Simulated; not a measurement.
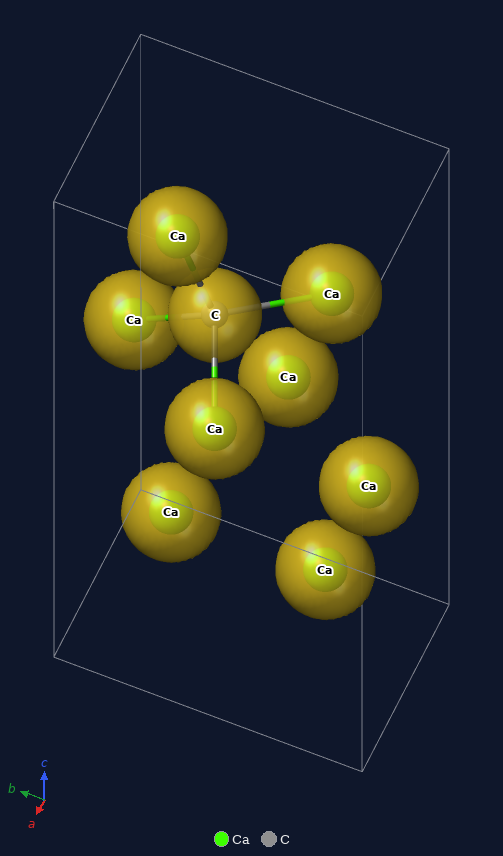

Figure. Ca8C (slab). Isosurface of the valence electron density at 0.5 e/Å³ (yellow), seen at an oblique angle. Sticks mark near contacts.

Not relaxed (largest force 0.5 eV/Å).

Level of theory: DFT PBE, scalar-relativistic, plane waves, PAW.

Core electrons are frozen (PAW), and the valence fields are smoothed inside the atomic spheres.

Which contacts does the surface bridge?

At this value the density breaks into separate islands; it holds about 70 % of the electrons treated as valence (semicore included). It bridges none of the near contacts. It is pinched off along the shortest Ca–C (2.35 Å) contacts. On the grid the lowest density along these lines, outside the cores, is 0.33 e/Å³ (Ca–C, 2.35 Å).

Run time: the PBE relaxation behind this (9 atoms in its input) took 73 s of wall time on 4 threads of Arm Neoverse V2, with a peak memory of 1.5 GiB. The host was shared, so the time is rough. The program was a development build.
